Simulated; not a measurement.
**AlN₂H (triplet): SPW92, PBE, r2SCAN, PBE0, B3LYP over vertical spin and charge gaps and displaced geometries, cc-pVDZ**

Aim: run AlN₂H (triplet) with these functionals over vertical spin and charge gaps and displaced geometries, and hold them against the top wave-function level at the same points.

Program: an electronic-structure code, Gaussian basis. Level of theory: cc-pVDZ, all electrons in the functionals. These are calculated values, not measurements.

Plan: SPW92, PBE, r2SCAN, PBE0, B3LYP, at charge 0, triplet; charge 0, singlet; charge 0, quintet; charge 1, doublet; charge 1, quartet; displaced geometry v1; displaced geometry v2 (not every functional at every point).

26 further runs of the same task are left out: 6 for a known fault of the program, 12 that didn't finish, 8 set aside as unsound or not needed.

**1. The system**

The geometry is a PBE0/def2-TZVP stationary point (not a proven minimum).

4 atoms, charge 0, spin multiplicity 3.

Atoms are counted from 1 here; the program's logs count them from 0.

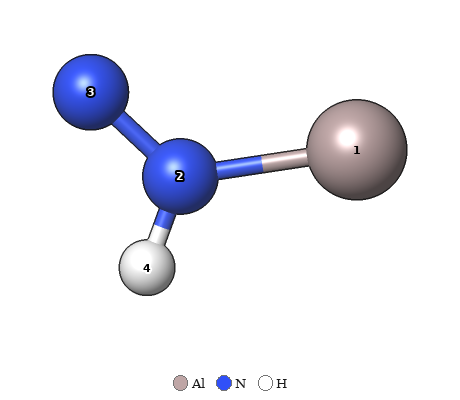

The geometry (aluminium light grey, nitrogen blue, hydrogen white); atoms are numbered from 1 in the order of the file.

No dispersion term is added. B3LYP takes the VWN-RPA correlation.

The geometry shown and the zero of energy belong to the point charge 0, triplet. The yardstick, UCCSDT(Q), and other wave-function levels (R restricted, U unrestricted, valence and pair active spaces) come from earlier runs.

**2. SPW92, charge 0, triplet**

in.yaml reads:

```yaml
crystal:
  periodic: [false, false, false]
  atoms:
    - {symbol: Al, position_ang: [0.000000, -0.079269, 1.203465]}
    - {symbol: N, position_ang: [0.000000, 0.413422, -0.609656]}
    - {symbol: N, position_ang: [0.000000, -0.362251, -1.647435]}
    - {symbol: H, position_ang: [0.000000, 1.410865, -0.850200]}
basis:
  gaussian: {orbitals: cc-pVDZ}
magnetization: {spin_polarized: true, initial_magnetization: 2}
hamiltonian: {xc: {name: SPW92}}
```

The run is started by

```sh
$ dft run in.yaml --threads 1 --pin off --events-out ev --progress --plain --max-ram 2393MiB
```

Output (excerpt; [...] marks lines left out):

```text
Functional definition: SPW92
  name "SPW92"
  cite "Dirac, Proc. Camb. Phil. Soc. 26, 376 (1930) doi:10.1017/S0305004100016108"
  cite "Slater, Phys. Rev. 81, 385 (1951) doi:10.1103/PhysRev.81.385"
  cite "Perdew & Wang, Phys. Rev. B 45, 13244 (1992) doi:10.1103/PhysRevB.45.13244"
[...]
707 factors; their error is unknown
[...]
mean field -9537.34475107 eV, -350.4909549573 hartree, gradient 6.7e-5 eV, S^2 2.005371; 3 other end points of the search recorded, 0 dependent functions left out
reference -9537.34477797 eV, -350.4909559460 hartree; 15, 13 occupied and 36, 38 virtual orbitals, 707 factors
Total energy: -9537.34477797 eV, -350.4909559460 hartree
```

It took 3.6 s on 1 thread of Intel Xeon at 2.50GHz, shared host.

From the report: ⟨S²⟩ of the determinant 2.005 (pure triplet: 2.00).

**3. SPW92, charge 0, quintet**

in.yaml, as its differences from that of step 2:

```diff
@@ -9,3 +9,3 @@
   gaussian: {orbitals: cc-pVDZ}
-magnetization: {spin_polarized: true, initial_magnetization: 2}
+magnetization: {spin_polarized: true, initial_magnetization: 4}
 hamiltonian: {xc: {name: SPW92}}
```

Launched as before.

Output (excerpt; [...] marks lines left out):

```text
Functional definition: SPW92
  name "SPW92"
  cite "Dirac, Proc. Camb. Phil. Soc. 26, 376 (1930) doi:10.1017/S0305004100016108"
  cite "Slater, Phys. Rev. 81, 385 (1951) doi:10.1103/PhysRev.81.385"
  cite "Perdew & Wang, Phys. Rev. B 45, 13244 (1992) doi:10.1103/PhysRevB.45.13244"
[...]
707 factors; their error is unknown
[...]
mean field -9534.71525465 eV, -350.3943227464 hartree, gradient 5.1e-5 eV, S^2 6.007442; 4 other end points of the search recorded, 0 dependent functions left out
reference -9534.71528089 eV, -350.3943237105 hartree; 16, 12 occupied and 35, 39 virtual orbitals, 707 factors
Total energy: -9534.71528089 eV, -350.3943237105 hartree
```

Run time: 6 s. Hardware: 1 thread of Intel Xeon at 2.50GHz, shared host.

From the report: ⟨S²⟩ of the determinant 6.007 (pure quintet: 6.00).

From charge 0, triplet: +253.7 kJ/mol.

**4. PBE, charge 0, triplet**

in.yaml, as its differences from that of step 3:

```diff
@@ -9,3 +9,4 @@
   gaussian: {orbitals: cc-pVDZ}
-magnetization: {spin_polarized: true, initial_magnetization: 4}
-hamiltonian: {xc: {name: SPW92}}
+magnetization: {spin_polarized: true, initial_magnetization: 2}
+hamiltonian: {xc: {name: PBE}}
+output: {orbitals: {seedname: orbitals}}
```

Same command.

Output (excerpt; [...] marks lines left out):

```text
Functional definition: PBE
  name "PBE"
  cite "Perdew, Burke & Ernzerhof, Phys. Rev. Lett. 77, 3865 (1996) doi:10.1103/PhysRevLett.77.3865"
  parent pbe
[...]
707 factors; their error is unknown
[...]
mean field -9583.33568858 eV, -352.1810907370 hartree, gradient 1.3e-5 eV, S^2 2.008489; 5 other end points of the search recorded, 0 dependent functions left out
reference -9583.33571866 eV, -352.1810918426 hartree; 15, 13 occupied and 36, 38 virtual orbitals, 707 factors
Total energy: -9583.33571866 eV, -352.1810918426 hartree
```

Run time: 8 s. Hardware: 1 thread of Intel Xeon at 2.50GHz, shared host.

From the report: ⟨S²⟩ of the determinant 2.008 (pure triplet: 2.00).

**5. PBE, charge 0, singlet**

in.yaml, as its differences from that of step 4:

```diff
@@ -9,3 +9,3 @@
   gaussian: {orbitals: cc-pVDZ}
-magnetization: {spin_polarized: true, initial_magnetization: 2}
+magnetization: {spin_polarized: true, initial_magnetization: 0}
 hamiltonian: {xc: {name: PBE}}
```

Same command.

Output (excerpt; [...] marks lines left out):

```text
Functional definition: PBE
  name "PBE"
  cite "Perdew, Burke & Ernzerhof, Phys. Rev. Lett. 77, 3865 (1996) doi:10.1103/PhysRevLett.77.3865"
  parent pbe
[...]
707 factors; their error is unknown
[...]
mean field -9583.22997242 eV, -352.1772057400 hartree, gradient 1.1e-5 eV, S^2 0.726441; 12 other end points of the search recorded, 0 dependent functions left out
reference -9583.23000121 eV, -352.1772067980 hartree; 14, 14 occupied and 37, 37 virtual orbitals, 707 factors
Total energy: -9583.23000121 eV, -352.1772067980 hartree
```

Wall time 25 s (1 thread of Intel Xeon at 2.50GHz, shared host).

From the report: ⟨S²⟩ of the determinant 0.726 (pure singlet: 0.00). The determinant is far from a pure spin state, so its energy mixes those of several spin states (harmless only where they are near-degenerate, as at dissociation).

From charge 0, triplet: +10.2 kJ/mol.

**6. PBE, charge 0, quintet**

in.yaml, as its differences from that of step 5:

```diff
@@ -9,3 +9,3 @@
   gaussian: {orbitals: cc-pVDZ}
-magnetization: {spin_polarized: true, initial_magnetization: 0}
+magnetization: {spin_polarized: true, initial_magnetization: 4}
 hamiltonian: {xc: {name: PBE}}
```

The command is unchanged.

Output (excerpt; [...] marks lines left out):

```text
Functional definition: PBE
  name "PBE"
  cite "Perdew, Burke & Ernzerhof, Phys. Rev. Lett. 77, 3865 (1996) doi:10.1103/PhysRevLett.77.3865"
  parent pbe
[...]
707 factors; their error is unknown
[...]
mean field -9580.86999918 eV, -352.0904783231 hartree, gradient 2.2e-5 eV, S^2 6.009938; 4 other end points of the search recorded, 0 dependent functions left out
reference -9580.87003200 eV, -352.0904795292 hartree; 16, 12 occupied and 35, 39 virtual orbitals, 707 factors
Total energy: -9580.87003200 eV, -352.0904795292 hartree
```

Run time: 8.5 s. Hardware: 1 thread of Intel Xeon at 2.50GHz, shared host.

From the report: ⟨S²⟩ of the determinant 6.010 (pure quintet: 6.00).

From charge 0, triplet: +237.9 kJ/mol.

**7. PBE, charge 1, doublet**

in.yaml, as its differences from that of step 6:

```diff
@@ -9,3 +9,4 @@
   gaussian: {orbitals: cc-pVDZ}
-magnetization: {spin_polarized: true, initial_magnetization: 4}
+total_charge: 1
+magnetization: {spin_polarized: true, initial_magnetization: 1}
 hamiltonian: {xc: {name: PBE}}
```

Launched as before.

Output (excerpt; [...] marks lines left out):

```text
Functional definition: PBE
  name "PBE"
  cite "Perdew, Burke & Ernzerhof, Phys. Rev. Lett. 77, 3865 (1996) doi:10.1103/PhysRevLett.77.3865"
  parent pbe
[...]
707 factors; their error is unknown
[...]
mean field -9575.97654168 eV, -351.9106470769 hartree, gradient 5.2e-5 eV, S^2 0.756812; 11 other end points of the search recorded, 0 dependent functions left out
reference -9575.97656896 eV, -351.9106480791 hartree; 14, 13 occupied and 37, 38 virtual orbitals, 707 factors
Total energy: -9575.97656896 eV, -351.9106480791 hartree
```

Wall time 16 s (1 thread of Intel Xeon at 2.50GHz, shared host).

From the report: ⟨S²⟩ of the determinant 0.757 (pure doublet: 0.75).

From charge 0, triplet: +710.0 kJ/mol.

**8. PBE, charge 1, quartet**

in.yaml, as its differences from that of step 7:

```diff
@@ -10,3 +10,3 @@
 total_charge: 1
-magnetization: {spin_polarized: true, initial_magnetization: 1}
+magnetization: {spin_polarized: true, initial_magnetization: 3}
 hamiltonian: {xc: {name: PBE}}
```

The command is unchanged.

Output (excerpt; [...] marks lines left out):

```text
Functional definition: PBE
  name "PBE"
  cite "Perdew, Burke & Ernzerhof, Phys. Rev. Lett. 77, 3865 (1996) doi:10.1103/PhysRevLett.77.3865"
  parent pbe
[...]
707 factors; their error is unknown
[...]
mean field -9574.40935172 eV, -351.8530539078 hartree, gradient 4.3e-5 eV, S^2 3.762670; 6 other end points of the search recorded, 0 dependent functions left out
reference -9574.40938477 eV, -351.8530551226 hartree; 15, 12 occupied and 36, 39 virtual orbitals, 707 factors
Total energy: -9574.40938477 eV, -351.8530551226 hartree
```

Wall time 6 s (1 thread of Intel Xeon at 2.50GHz, shared host).

From the report: ⟨S²⟩ of the determinant 3.763 (pure quartet: 3.75).

From charge 0, triplet: +861.3 kJ/mol.

**9. PBE, displaced geometry v1**

in.yaml reads:

```yaml
crystal:
  periodic: [false, false, false]
  atoms:
    - {symbol: Al, position_ang: [-0.010578, -0.085675, 1.220133]}
    - {symbol: N, position_ang: [-0.011411, 0.390874, -0.604141]}
    - {symbol: N, position_ang: [0.036553, -0.325489, -1.684533]}
    - {symbol: H, position_ang: [-0.066224, 1.384813, -0.857496]}
basis:
  gaussian: {orbitals: cc-pVDZ}
magnetization: {spin_polarized: true, initial_magnetization: 2}
hamiltonian: {xc: {name: PBE}}
output: {orbitals: {seedname: orbitals}}
```

The command is unchanged.

Output (excerpt; [...] marks lines left out):

```text
Functional definition: PBE
  name "PBE"
  cite "Perdew, Burke & Ernzerhof, Phys. Rev. Lett. 77, 3865 (1996) doi:10.1103/PhysRevLett.77.3865"
  parent pbe
[...]
707 factors; their error is unknown
[...]
mean field -9583.33283594 eV, -352.1809859045 hartree, gradient 1.4e-5 eV, S^2 2.008060; 3 other end points of the search recorded, 0 dependent functions left out
reference -9583.33286574 eV, -352.1809869995 hartree; 15, 13 occupied and 36, 38 virtual orbitals, 707 factors
Total energy: -9583.33286574 eV, -352.1809869995 hartree
```

Wall time 3.6 s (1 thread of Intel Xeon at 2.50GHz, shared host).

From the report: ⟨S²⟩ of the determinant 2.008 (pure triplet: 2.00).

From charge 0, triplet: +0.3 kJ/mol.

**10. PBE, displaced geometry v2**

in.yaml reads:

```yaml
crystal:
  periodic: [false, false, false]
  atoms:
    - {symbol: Al, position_ang: [0.063402, -0.073921, 1.199322]}
    - {symbol: N, position_ang: [-0.101473, 0.427144, -0.602205]}
    - {symbol: N, position_ang: [-0.024852, -0.380953, -1.648164]}
    - {symbol: H, position_ang: [0.058256, 1.336894, -0.832715]}
basis:
  gaussian: {orbitals: cc-pVDZ}
magnetization: {spin_polarized: true, initial_magnetization: 2}
hamiltonian: {xc: {name: PBE}}
output: {orbitals: {seedname: orbitals}}
```

Launched as before.

Output (excerpt; [...] marks lines left out):

```text
Functional definition: PBE
  name "PBE"
  cite "Perdew, Burke & Ernzerhof, Phys. Rev. Lett. 77, 3865 (1996) doi:10.1103/PhysRevLett.77.3865"
  parent pbe
[...]
707 factors; their error is unknown
[...]
mean field -9583.10503917 eV, -352.1726145275 hartree, gradient 8.4e-5 eV, S^2 2.008191; 3 other end points of the search recorded, 0 dependent functions left out
reference -9583.10506857 eV, -352.1726156081 hartree; 15, 13 occupied and 36, 38 virtual orbitals, 707 factors
Total energy: -9583.10506857 eV, -352.1726156081 hartree
```

Run time: 7 s. Hardware: 1 thread of Intel Xeon at 2.50GHz, shared host.

From the report: ⟨S²⟩ of the determinant 2.008 (pure triplet: 2.00).

From charge 0, triplet: +22.3 kJ/mol.

**11. r2SCAN, charge 0, triplet**

in.yaml reads:

```yaml
crystal:
  periodic: [false, false, false]
  atoms:
    - {symbol: Al, position_ang: [0.000000, -0.079269, 1.203465]}
    - {symbol: N, position_ang: [0.000000, 0.413422, -0.609656]}
    - {symbol: N, position_ang: [0.000000, -0.362251, -1.647435]}
    - {symbol: H, position_ang: [0.000000, 1.410865, -0.850200]}
basis:
  gaussian: {orbitals: cc-pVDZ}
magnetization: {spin_polarized: true, initial_magnetization: 2}
hamiltonian: {xc: {name: r2SCAN}}
```

The command is unchanged.

Output (excerpt; [...] marks lines left out):

```text
Functional definition: r2SCAN
  name "r2SCAN"
  cite "Furness, Kaplan, Ning, Perdew & Sun, J. Phys. Chem. Lett. 11, 8208 (2020) doi:10.1021/acs.jpclett.0c02405"
  cite "Furness, Kaplan, Ning, Perdew & Sun, J. Phys. Chem. Lett. 11, 9248 (2020) doi:10.1021/acs.jpclett.0c03077"
  parent r2scan
[...]
707 factors; their error is unknown
[...]
mean field -9588.05780259 eV, -352.3546252263 hartree, gradient 1.3e-5 eV, S^2 2.016497; 5 other end points of the search recorded, 0 dependent functions left out
reference -9588.05781381 eV, -352.3546256387 hartree; 15, 13 occupied and 36, 38 virtual orbitals, 707 factors
Total energy: -9588.05781381 eV, -352.3546256387 hartree
```

It took 21 s on 1 thread of Intel Xeon at 2.50GHz, shared host.

From the report: ⟨S²⟩ of the determinant 2.016 (pure triplet: 2.00).

**12. r2SCAN, charge 0, singlet**

in.yaml, as its differences from that of step 11:

```diff
@@ -9,3 +9,4 @@
   gaussian: {orbitals: cc-pVDZ}
-magnetization: {spin_polarized: true, initial_magnetization: 2}
+magnetization: {spin_polarized: true, initial_magnetization: 0}
 hamiltonian: {xc: {name: r2SCAN}}
+output: {forces: true}
```

Same command.

Output:

```text
Functional definition: r2SCAN
  name "r2SCAN"
  cite "Furness, Kaplan, Ning, Perdew & Sun, J. Phys. Chem. Lett. 11, 8208 (2020) doi:10.1021/acs.jpclett.0c02405"
  cite "Furness, Kaplan, Ning, Perdew & Sun, J. Phys. Chem. Lett. 11, 9248 (2020) doi:10.1021/acs.jpclett.0c03077"
  parent r2scan
  parameter k0 = 0.174
  parameter k1 = 0.065
  parameter a1 = 4.9479
  exchange = r2scan_x(k0 = k0, k1 = k1, a1 = a1)
  correlation = r2scan_c
707 factors; their error is unknown
mean field evaluation 1: about -9583.8622 eV, gradient 2.7e1 eV
mean field evaluation 2: about -9539.1769 eV, gradient 7.7e1 eV
mean field evaluation 4: about -9587.2462 eV, gradient 5.8e0 eV
mean field evaluation 8: about -9587.4968 eV, gradient 1.2e-1 eV
mean field evaluation 16: about -9587.4606 eV, gradient 4.0e-5 eV
mean field evaluation 32: about -9587.3182 eV, gradient 3.2e0 eV
mean field evaluation 64: about -9587.3054 eV, gradient 4.3e0 eV
mean field evaluation 96: about -9587.4606 eV, gradient 7.1e-3 eV
mean field evaluation 128: about -9586.3359 eV, gradient 9.6e0 eV
mean field -9587.83647809 eV, -352.3464917008 hartree, gradient 8.8e-6 eV, S^2 0.817479; 13 other end points of the search recorded, 0 dependent functions left out
the calculation of the forces begins
reference -9587.83648903 eV, -352.3464921030 hartree; 14, 14 occupied and 37, 37 virtual orbitals, 707 factors
Total energy: -9587.83648903 eV, -352.3464921030 hartree
Atom 0 at     0.000000    -0.079269     1.203465 Å, force     0.000000    -0.544271     0.664977 eV/Å
Atom 1 at     0.000000     0.413422    -0.609656 Å, force    -0.000002    -0.142848    -1.274532 eV/Å
Atom 2 at     0.000000    -0.362251    -1.647435 Å, force     0.000001    -0.106760     0.759887 eV/Å
Atom 3 at     0.000000     1.410865    -0.850200 Å, force     0.000002     0.793879    -0.150331 eV/Å
Dipole moment:    -0.000000     0.394570     0.310226 e Å
```

Wall time 39 s (1 thread of Intel Xeon at 2.50GHz, shared host).

From the report: ⟨S²⟩ of the determinant 0.817 (pure singlet: 0.00). The determinant is far from a pure spin state, so its energy mixes those of several spin states (harmless only where they are near-degenerate, as at dissociation).

From charge 0, triplet: +21.4 kJ/mol.

**13. r2SCAN, charge 0, quintet**

in.yaml, as its differences from that of step 12:

```diff
@@ -9,4 +9,3 @@
   gaussian: {orbitals: cc-pVDZ}
-magnetization: {spin_polarized: true, initial_magnetization: 0}
+magnetization: {spin_polarized: true, initial_magnetization: 4}
 hamiltonian: {xc: {name: r2SCAN}}
-output: {forces: true}
```

Launched as before.

Output (excerpt; [...] marks lines left out):

```text
Functional definition: r2SCAN
  name "r2SCAN"
  cite "Furness, Kaplan, Ning, Perdew & Sun, J. Phys. Chem. Lett. 11, 8208 (2020) doi:10.1021/acs.jpclett.0c02405"
  cite "Furness, Kaplan, Ning, Perdew & Sun, J. Phys. Chem. Lett. 11, 9248 (2020) doi:10.1021/acs.jpclett.0c03077"
  parent r2scan
[...]
707 factors; their error is unknown
[...]
mean field -9585.86512616 eV, -352.2740458537 hartree, gradient 3.3e-5 eV, S^2 6.019625; 3 other end points of the search recorded, 0 dependent functions left out
reference -9585.86513949 eV, -352.2740463433 hartree; 16, 12 occupied and 35, 39 virtual orbitals, 707 factors
Total energy: -9585.86513949 eV, -352.2740463433 hartree
```

Run time: 15 s. Hardware: 1 thread of Intel Xeon at 2.50GHz, shared host.

From the report: ⟨S²⟩ of the determinant 6.020 (pure quintet: 6.00).

From charge 0, triplet: +211.6 kJ/mol.

**14. r2SCAN, charge 1, doublet**

in.yaml, as its differences from that of step 13:

```diff
@@ -9,3 +9,5 @@
   gaussian: {orbitals: cc-pVDZ}
-magnetization: {spin_polarized: true, initial_magnetization: 4}
+total_charge: 1
+magnetization: {spin_polarized: true, initial_magnetization: 1}
 hamiltonian: {xc: {name: r2SCAN}}
+output: {forces: true}
```

The command is unchanged.

Output:

```text
Functional definition: r2SCAN
  name "r2SCAN"
  cite "Furness, Kaplan, Ning, Perdew & Sun, J. Phys. Chem. Lett. 11, 8208 (2020) doi:10.1021/acs.jpclett.0c02405"
  cite "Furness, Kaplan, Ning, Perdew & Sun, J. Phys. Chem. Lett. 11, 9248 (2020) doi:10.1021/acs.jpclett.0c03077"
  parent r2scan
  parameter k0 = 0.174
  parameter k1 = 0.065
  parameter a1 = 4.9479
  exchange = r2scan_x(k0 = k0, k1 = k1, a1 = a1)
  correlation = r2scan_c
707 factors; their error is unknown
mean field evaluation 1: about -9542.2881 eV, gradient 6.9e1 eV
mean field evaluation 2: about -9237.7521 eV, gradient 1.7e2 eV
mean field evaluation 4: about -9579.1465 eV, gradient 1.3e1 eV
mean field evaluation 8: about -9580.4121 eV, gradient 1.6e-1 eV
mean field evaluation 16: about -9580.3811 eV, gradient 7.8e-3 eV
mean field evaluation 32: about -9578.9174 eV, gradient 5.3e0 eV
mean field evaluation 64: about -9578.5688 eV, gradient 7.1e-2 eV
mean field evaluation 96: about -9579.3841 eV, gradient 6.5e0 eV
mean field -9580.38106814 eV, -352.0725104388 hartree, gradient 1.6e-5 eV, S^2 0.766604; 13 other end points of the search recorded, 0 dependent functions left out
the calculation of the forces begins
reference -9580.38107859 eV, -352.0725108226 hartree; 14, 13 occupied and 37, 38 virtual orbitals, 707 factors
Total energy: -9580.38107859 eV, -352.0725108226 hartree
Atom 0 at     0.000000    -0.079269     1.203465 Å, force     0.000000    -1.093909     3.444731 eV/Å
Atom 1 at     0.000000     0.413422    -0.609656 Å, force    -0.000000    -2.913955    -7.434057 eV/Å
Atom 2 at     0.000000    -0.362251    -1.647435 Å, force     0.000000     3.041989     4.317018 eV/Å
Atom 3 at     0.000000     1.410865    -0.850200 Å, force     0.000000     0.965875    -0.327692 eV/Å
Dipole moment:     0.000000     0.345265     0.196344 e Å
```

Wall time 31 s (1 thread of Intel Xeon at 2.50GHz, shared host).

From the report: ⟨S²⟩ of the determinant 0.767 (pure doublet: 0.75).

From charge 0, triplet: +740.7 kJ/mol.

**15. r2SCAN, charge 1, quartet**

in.yaml, as its differences from that of step 14:

```diff
@@ -10,4 +10,3 @@
 total_charge: 1
-magnetization: {spin_polarized: true, initial_magnetization: 1}
+magnetization: {spin_polarized: true, initial_magnetization: 3}
 hamiltonian: {xc: {name: r2SCAN}}
-output: {forces: true}
```

The command is unchanged.

Output (excerpt; [...] marks lines left out):

```text
Functional definition: r2SCAN
  name "r2SCAN"
  cite "Furness, Kaplan, Ning, Perdew & Sun, J. Phys. Chem. Lett. 11, 8208 (2020) doi:10.1021/acs.jpclett.0c02405"
  cite "Furness, Kaplan, Ning, Perdew & Sun, J. Phys. Chem. Lett. 11, 9248 (2020) doi:10.1021/acs.jpclett.0c03077"
  parent r2scan
[...]
707 factors; their error is unknown
[...]
mean field -9579.29842012 eV, -352.0327238577 hartree, gradient 1.8e-5 eV, S^2 3.776441; 3 other end points of the search recorded, 0 dependent functions left out
reference -9579.29843350 eV, -352.0327243493 hartree; 15, 12 occupied and 36, 39 virtual orbitals, 707 factors
Total energy: -9579.29843350 eV, -352.0327243493 hartree
```

Run time: 9 s. Hardware: 1 thread of Intel Xeon at 2.50GHz, shared host.

From the report: ⟨S²⟩ of the determinant 3.776 (pure quartet: 3.75).

From charge 0, triplet: +845.2 kJ/mol.

(Continued in part 2 of 3.)
